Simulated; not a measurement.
# Neighbours in KMgF₃, shell by shell

KMgF₃ (space group Pm3̄m, No. 221), with a = 3.991 Å. Cell and atoms were relaxed with PBEsol.

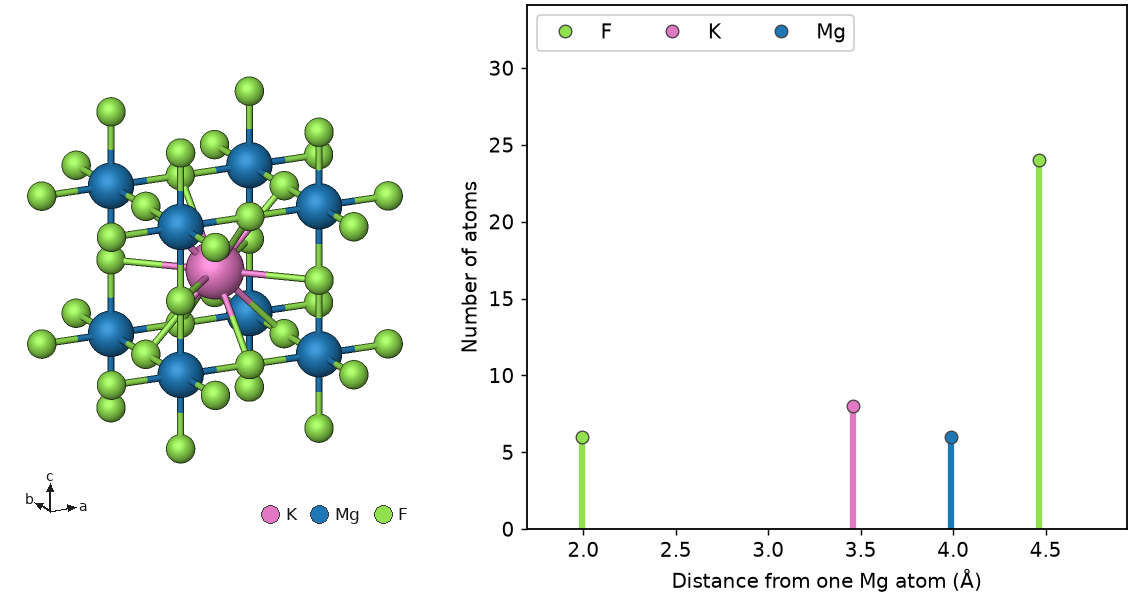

Counting outward from one Mg, the atoms come in shells: 6 F at 2.00 Å, 8 K at 3.46 Å, 6 Mg at 3.99 Å and 24 F at 4.46 Å. A pair distribution function has its peaks at these distances, each broadened by the atoms' motion. The nearest other Mg atoms lie 3.99 Å away, 2.00 times as far as the first shell.

| distance (Å) | element | atoms |
| --- | --- | --- |
| 1.995 | F | 6 |
| 3.456 | K | 8 |
| 3.991 | Mg | 6 |
| 4.462 | F | 24 |

Measured cost: 1.4 s on 4 threads of Intel Xeon 6975P-C (Granite Rapids), shared host (cell relaxation, PBEsol, KMgF3, 5 atoms, k-mesh 6×6×6, cutoff 420 eV).
